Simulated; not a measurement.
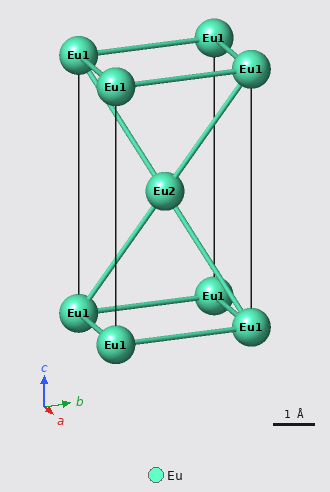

The structure as given in the input (ball-and-stick view of the cell of the calculation, seen slightly off an axis; atoms are numbered from 1 in the order of the input). Near neighbours in the crystal (not all of them lie inside the picture): Eu has 8 Eu at 3.95 Å.

## Eu: single-point calculation

System: Eu (Im-3m, 2 atoms in the cell).
Method: DFT PBE+U, scalar-relativistic, plane waves, PAW, Ueff = 6 eV on Eu f, spin-polarised.

The structure derives from an entry of the Crystallography Open Database. Figures and captions count atoms from 1; the log counts them from 0 in places.

## The input
```yaml
crystal:
  lattice:
    - [2.2826132099, -2.2826132099, 2.2826132099]
    - [-2.2826132099, 2.2826132099, 2.2826132099]
    - [-4.5652264198, -4.5652264198, 0.0]
  atoms:
    - { symbol: Eu, position: [0.0, 0.0, 0.0], spin: 7.0 }
    - { symbol: Eu, position: [0.5, 0.5, 0.5], spin: 7.0 }
basis:
  ecutwfc: 420
  ecutrho_ratio: 4
kpoints:
  mp_grid: { grid: [4, 4, 2] }
hamiltonian:
  xc: pbe
  hubbard: { sites: [{ species: Eu, l: f, u_eff: 6.0 }] }
scf:
  occupations: { method: gaussian, width: 0.05 }
output:
  forces: true
  stress: true
  eigenvalues: true
  populations: true
  hubbard: { sites: [{ species: Eu, l: f }] }
magnetization:
  spin_polarized: true
```

Run on 2 threads of Arm Neoverse V2, 112 GiB of memory available, shared host.

Launched with:
```bash
dft run input.yaml --threads 2 --pin off --max-ram 5120MiB --backend cpu --events-out ev --progress --plain --runs-dir out
```

## The program's output
```
Eu: projections on atomic orbitals take those of the free atom [Kr 4d10] 4f7 5s2 5p6 5d0 6s2, of charge +0.00 (hamiltonian.pseudopotentials.projection_atoms); the dataset's partial waves leave at most 1.0e-3 of an orbital's norm unspanned inside its sphere
band count auto-derived: 30 (N_el = 34.0; filled up to band 17; 29 by the electrons, moments and atoms)
Engine: dft, aarch64-unknown-linux-gnu
Pseudopotentials: kind: paw
Pseudopotential: Eu, paw, valence charge 17, recommended cutoff 420 eV (normal), Eu.paw
Functional definition: PBE
  parameter kappa = 0.804
  parameter beta = 0.06672455060314922
  exchange = pbe_x(kappa = kappa, mu = beta*pi^2/3)
  correlation = pbe_c(beta = beta)
Crystal: 2 atoms, lattice volume = 95.145 Å³
Basis set: ecut = 420 eV, 1885 PW (Γ), exchange–correlation on 54×54×90 points (8 copies of the dense FFT grid, shifted against one another)
Bands: 31, of which v1, the nominal top of the filled ones, is band 17 counted from 1 (16 counted from 0)
Symmetry: 16 space group operations
Space group: Im-3m (ITA 229), of the structure as read, at distance tolerance 4.6e-5 Å
Magnetic group: BNS 229.140 (UNI 1642), of the structure as read, at distance tolerance 4.6e-5 Å
k-points: 14 of 32
Non-local potential: Eu, projectors of the file, l = 0: 3, l = 1: 2, l = 2: 2, l = 3: 3
PAW form: soft (Blöchl's): semilocal exchange-correlation on the pseudo side does not see the compensation charge
PAW one-centre angular grid: Eu, 590 points (default); XC on 64 Gauss nodes
Initial density: superposition of atomic densities (chi_scale 0.1, normalization cell)
Initial wavefunctions: pseudopotential atomic-orbital guess
Functional: x = pbe(κ = 0.804, μ = 0.2195149727645171), c = pbe(β = 0.06672455060314922)
SCF iter   1: F=—  HF=-17528.591425 eV  |F-HF|=—  |Δ(HF+E_count)|=         —  Δρ=6.42e-2 (↑6.42e-2 ↓3.18e-2)  dr2=3.73e0  dr2_m=1.16e0  M=14.316 μB ∫|m|=14.316 μB  β_m=0.30  ethr=3.10e-3  ⟨swp⟩=4.8  Hψ=3078  notcnv=0  defer=1
preconditioner: auto → Resta (q_TF=auto, 2.298 Å⁻¹)  ε∞=4.6  [insulator: Δε(μ)=0.084 eV  Ē_g=8.478 eV  σ=0.050 eV  W_gap=0.68  n_scr=22 (ndim 8)  ℏωp=16.2 eV  f_vac=0.000  D(μ)=1.53/eV (n_scr^D=6)  ε∞_Penn≈4.6]
spin=Collinear: Resta preconditioning applied to the charge; magnetization (m = ρ↑ − ρ↓) channel mixes plain (no charge-response kernel on spin).
SCF iter   2: F=—  HF=-17529.995912 eV  |F-HF|=—  |Δ(HF+E_count)|=    1.40e0  Δρ=3.67e-2 (↑3.67e-2 ↓2.06e-2)  dr2=1.09e0  dr2_m=4.63e-1  M=14.408 μB ∫|m|=14.408 μB  β_m=0.44  ethr=3.10e-3  ⟨swp⟩=3.9  Hψ=2368  notcnv=0
SCF iter   3: F=—  HF=-17531.988720 eV  |F-HF|=—  |Δ(HF+E_count)|=    1.99e0  Δρ=1.61e-2 (↑1.61e-2 ↓7.23e-3)  dr2=2.30e-1  dr2_m=7.51e-2  M=14.438 μB ∫|m|=14.438 μB  β_m=0.64  ethr=3.10e-3  ⟨swp⟩=4.1  Hψ=2488  notcnv=0  defer=3
SCF iter   4: F=—  HF=-17532.584970 eV  |F-HF|=—  |Δ(HF+E_count)|=   5.96e-1  Δρ=4.35e-3 (↑4.35e-3 ↓2.13e-3)  dr2=1.46e-2  dr2_m=4.37e-3  M=14.440 μB ∫|m|=14.440 μB  β_m=0.65  ethr=6.77e-4  ⟨swp⟩=4.6  Hψ=2521  notcnv=0  defer=2
SCF iter   5: F=—  HF=-17532.607998 eV  |F-HF|=—  |Δ(HF+E_count)|=   2.30e-2  Δρ=1.02e-3 (↑1.02e-3 ↓6.30e-4)  dr2=1.38e-3  dr2_m=1.41e-4  M=14.438 μB ∫|m|=14.438 μB  β_m=0.82  ethr=4.30e-5  ⟨swp⟩=3.2  Hψ=1921  notcnv=0
SCF iter   6: F=—  HF=-17532.609527 eV  |F-HF|=—  |Δ(HF+E_count)|=   1.53e-3  Δρ=3.64e-4 (↑3.64e-4 ↓9.48e-5)  dr2=1.13e-4  dr2_m=2.42e-5  M=14.438 μB ∫|m|=14.438 μB  β_m=0.87  ethr=4.06e-6  ⟨swp⟩=2.8  Hψ=1659  notcnv=0
SCF iter   7: F=—  HF=-17532.609525 eV  |F-HF|=—  |Δ(HF+E_count)|=   2.25e-6  Δρ=2.96e-5 (↑1.74e-5 ↓2.96e-5)  dr2=1.28e-6  dr2_m=1.92e-7  M=14.438 μB ∫|m|=14.438 μB  β_m=0.93  ethr=3.32e-7  ⟨swp⟩=2.3  Hψ=1488  notcnv=0
Initial density: handed on by an earlier stage of this run
iter 1 solved again at ethr=3.69e-9 eV; its pass at ethr=2.94e-6 eV (dr2=1.25e-6 eV) is discarded
SCF iter   1: F=—  HF=-17532.609527 eV  |F-HF|=—  |Δ(HF+E_count)|=         —  Δρ=2.96e-5 (↑2.79e-5 ↓2.96e-5)  dr2=1.73e-6  dr2_m=2.99e-7  M=14.438 μB ∫|m|=14.438 μB  ethr=3.69e-9  ⟨swp⟩=2.9  Hψ=7111  notcnv=0
iteration 1: the SCF starts in the orbital order of the open f shells that the search before it chose, by its bands or by converging an SCF in each of two, with that order's moments; no other order was found more than 0.2 meV higher (one found slightly lower counts as degenerate)
preconditioner: auto → Resta (q_TF=auto, 2.298 Å⁻¹)  ε∞=3.3  [insulator: Δε(μ)=0.095 eV  Ē_g=13.749 eV  σ=0.050 eV  W_gap=0.70  n_scr=22 (ndim 8)  ℏωp=20.9 eV  f_vac=0.000  D(μ)=2.47/eV (n_scr^D=18)  ε∞_Penn≈3.3]
spin=Collinear: Resta preconditioning applied to the charge; magnetization (m = ρ↑ − ρ↓) channel mixes plain (no charge-response kernel on spin).
SCF iter   2: F=—  HF=-17532.609532 eV  |F-HF|=—  |Δ(HF+E_count)|=   4.65e-6  Δρ=4.64e-5 (↑4.64e-5 ↓1.27e-5)  dr2=2.35e-6  dr2_m=3.92e-7  M=14.438 μB ∫|m|=14.438 μB  β_m=0.30  ethr=3.69e-9  ⟨swp⟩=2.0  Hψ=1354  notcnv=0
SCF iter   3: F=—  HF=-17532.609531 eV  |F-HF|=—  |Δ(HF+E_count)|=   6.82e-7  Δρ=1.33e-5 (↑1.33e-5 ↓9.32e-6)  dr2=2.34e-7  dr2_m=6.15e-8  M=14.438 μB ∫|m|=14.438 μB  β_m=0.34  ethr=3.69e-9  ⟨swp⟩=2.3  Hψ=1283  notcnv=0
SCF iter   4: F=-17532.609531 eV  HF=-17532.609531 eV  |F-HF|=2.33e-7  |Δ(HF+E_count)|=   2.13e-7  Δρ=7.38e-6 (↑5.46e-6 ↓7.38e-6)  dr2=2.54e-8  dr2_m=3.23e-8  M=14.438 μB ∫|m|=14.438 μB  ethr=2.94e-10  ⟨swp⟩=6.8  Hψ=3506  notcnv=0
SCF 1 converged in 4 iterations: F = -17532.609531 eV  dr2 = 2.54e-8
  greatest PAW one-centre occupation: 1.001 electrons in one spin orbital (limit 2), on the Eu atom at site 1 (counted from 0), in its partial waves of l = 0
SCF converged after 11 iterations (7 of them in the search for the orbital order of the open f shells)
Magnetization: 14.4382 μB (24.2191 up, 9.7809 down)
Absolute magnetization: 14.4382 μB (∫|ρ↑−ρ↓|)
Spin contamination: 0.0103 ħ² per cell (⟨S²⟩ above its minimum at these occupations)
Per-site moments (μB) at R_I (Å): [(7.069162541230251, 1.6308608470995565), (7.069162541230245, 1.6308608470995565)]
Free energy (F): -17532.609531 eV
Harris-Foulkes:  -17532.609531 eV  (|F-HF|=2.33e-7)
Internal energy: -17532.606435 eV  (E = F + TS)
E sigma→0 (E₀):  -17532.607983 eV
Entropy (-TS):   -0.003096 eV (-1.548 meV/atom)
Fermi energy:    7.922524 eV
--- Per-component energies (eV) ---
  E_band       = -161.671313
  E_kinetic    = 692.996079
  E_local      = -4557.772146  (includes V_loc(G=0)·N_el)
  E_nonlocal   = 966.588126
  E_hartree    = 1817.839578
  E_xc         = -348.553893
  E_vxc        = -398.016209  (∫ρ·V_xc dr)
  E_hubbard    = 0.107336  (on-site DFT+U / exact-exchange correction)
  E_vhub       = -41.692750  (the Hubbard potential's part of the band-sum identity)
  E_paw        = -12786.416129  (= ΣΔE_a)
  E_vpaw       = -459.443774  (= ΣTr[D̂ρ^β])
  E_aug_tail   = -0.000000  (compensation charges beyond the density's cutoff)
  E_ewald      = -3317.395386
  E_smearing   = -0.003096  (= −TS)
  E_closure    = -0.000000  (closes the sum)
  Σ components = -17532.609531   (vs F -17532.609531, Δ=0.00e0)
--- Forces (eV/Å), atoms counted from 1 ---
  atom   1  Eu    -0.00000000    -0.00000000     0.00000000
  atom   2  Eu    -0.00000000    -0.00000000     0.00000000
  max |Σ_I F_I| component: 5.52e-29 eV/Å
--- Stress (GPa, compression-positive) ---
       -0.019920      -0.486976       0.000000
       -0.486976      -0.019920       0.000000
        0.000000       0.000000      -0.249993
  P = ⅓ Tr σ = -0.0966 GPa (-0.966 kbar)
--- Band table (eV; the first three rows and the last of 28) ---
  k-point 0 ↑: bands = ["-33.3968", "-33.3763", "-12.3982", "-12.1957", "-12.0954", "-12.0944", "-12.0934", "-12.0923", "3.8129", "4.9963", "4.9973", "4.9999", "5.0015", "5.0348", "5.0505", "5.1321", "5.1326", "5.1506", "5.1511", "5.1542", "5.1544", "5.1702", "5.2023", "6.4455", "8.5035", "8.5318", "9.7871", "9.7982", "9.8069", "11.1748", "11.2788"]
  k-point 1 ↑: bands = ["-33.3866", "-33.3866", "-12.2482", "-12.2482", "-12.1445", "-12.1445", "-12.0948", "-12.0948", "4.9652", "4.9652", "5.0135", "5.0135", "5.0534", "5.0534", "5.0611", "5.0611", "5.1089", "5.1089", "5.1149", "5.1149", "5.1385", "5.1385", "5.1709", "5.1709", "9.0437", "9.0437", "9.0897", "9.0897", "11.0658", "11.0658", "11.0716"]
  k-point 2 ↑: bands = ["-33.3887", "-33.3752", "-12.3409", "-12.2609", "-12.2156", "-12.1305", "-12.1247", "-12.1050", "4.7101", "5.0161", "5.0250", "5.0383", "5.0430", "5.0447", "5.0543", "5.1113", "5.1240", "5.1311", "5.1338", "5.1338", "5.1423", "5.1543", "5.1668", "7.3539", "8.1027", "8.2517", "9.2147", "9.2588", "10.7828", "10.8198", "11.2770"]
  k-point 13 ↓: bands = ["-30.1981", "-30.1981", "-10.0282", "-10.0282", "-9.9042", "-9.9042", "-9.8259", "-9.8259", "7.8962", "7.8962", "8.3602", "8.3602", "10.4221", "10.4221", "10.4686", "10.4686", "13.1048", "13.1048", "14.3436", "14.3436", "15.1145", "15.1145", "15.2158", "15.2158", "15.8147", "15.8147", "15.8166", "15.8166", "15.8948", "15.8948", "15.9070"]
Occupation matrices written to [file]
--- Löwdin populations: 2 sites ---
  site symbol       q [e]    m [muB]
     0     Eu     16.9713     7.2158
     1     Eu     16.9713     7.2158
  spilling = 0.001686 (of n_electrons = 34.000000)
--- Occupation matrices: 2 shells (run DFT+U table (all-electron-ortho-atomic); ε = 5.41e-3) ---
  Eu0 f_4F: site group Oh (m-3m); on the run's cell D2h (mmm)
  Eu0 f_4F up     Tr n = 6.9833  λ = 0.997 0.997 0.997 0.998 0.998 0.998 0.998  [7× z3 0.14 (T1u 0.43) T1u(0.43)/B2u(0.29)]
  Eu0 f_4F dn     Tr n = 0.0012  λ = 0.000 0.000 0.000 0.000 0.000 0.000 0.000  [7× z3 0.14 (T1u 0.43) T1u(0.43)/B2u(0.29)]
  Eu1 f_4F: site group Oh (m-3m); on the run's cell D2h (mmm)
  Eu1 f_4F up     Tr n = 6.9833  λ = 0.997 0.997 0.997 0.998 0.998 0.998 0.998  [7× z3 0.14 (T1u 0.43) T1u(0.43)/B2u(0.29)]
  Eu1 f_4F dn     Tr n = 0.0012  λ = 0.000 0.000 0.000 0.000 0.000 0.000 0.000  [7× z3 0.14 (T1u 0.43) T1u(0.43)/B2u(0.29)]
  Tr n, λ and their labels are of the run-group-symmetrised matrices; stabiliser: 16 of 32 elements of G0×{1,Θ} (closed), max defect 2.7e-15 at τ = 1.1e-3
```

## File populations.tsv
```
# site	symbol	l	j	q_up	q_dn
# orbitals = lowdin
# n_electrons = 34.000000
# spilling = 0.001686
# projection_atom_Eu: [Kr 4d10] 4f7 5s2 5p6 5d0 6s2
0	Eu	0_5S	-	0.973172	0.975882
0	Eu	0_6S	-	0.414831	0.411343
0	Eu	1_5P	-	2.984447	2.973410
0	Eu	2_5D	-	0.735151	0.515638
0	Eu	3_4F	-	6.985987	0.001478
1	Eu	0_5S	-	0.973172	0.975882
1	Eu	0_6S	-	0.414831	0.411343
1	Eu	1_5P	-	2.984447	2.973410
1	Eu	2_5D	-	0.735151	0.515638
1	Eu	3_4F	-	6.985987	0.001478
```

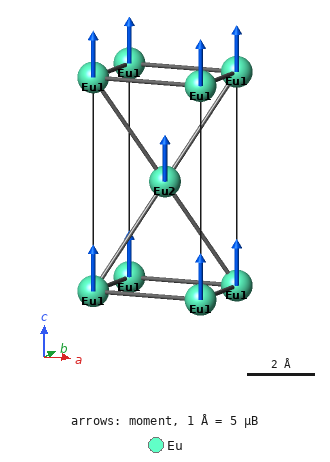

Magnetic moments of the sites as blue arrows (ball-and-stick view of the cell of the calculation, seen slightly off an axis; atoms are numbered from 1 in the order of the input); small moments hardly show. The run is collinear, so the axis drawn is arbitrary. Site moments: Eu1, Eu2 (7.07 μB). They are counted near the atoms and needn't add up to the moment of the cell.

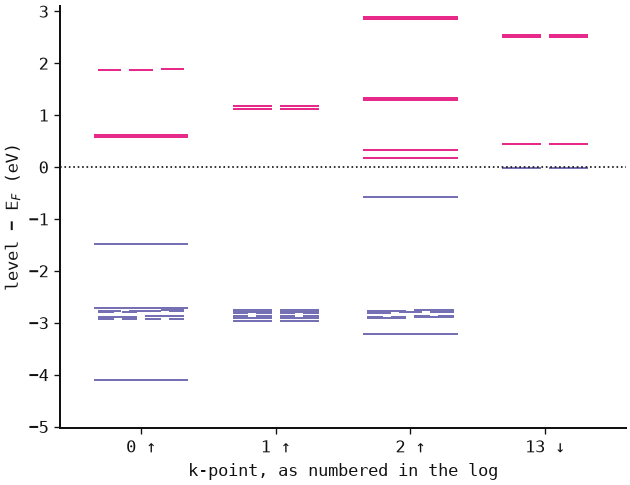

Kohn–Sham levels near the Fermi level (dotted) at the few k-points that the log prints; levels within 0.02 eV of each other stand side by side. The system is metallic on the full mesh.

## Results in brief

- outcome: converged
- space group (tolerance 0.01 Å): Im-3m (229)
- electrons treated: 34
- free energy: −17532.6095 eV
- Fermi energy: 7.923 eV
- gap on the k-point mesh: none (metallic)
- net moment of the cell: 14.44 μB
- integrated absolute moment: 14.44 μB
- pressure: −0.10 GPa
- largest force (length of the vector): under 0.001 eV/Å
- wall time: 7.1 s (CPU time 13 s)
- peak memory: 0.42 GiB

## Notes

The k-point mesh is coarse (a preliminary or cheap run), so energies and forces are approximate. The program warns: the state was not tested for a lower one. DFT+U on an f shell has many self-consistent states, and spin–orbit coupling is left out here.
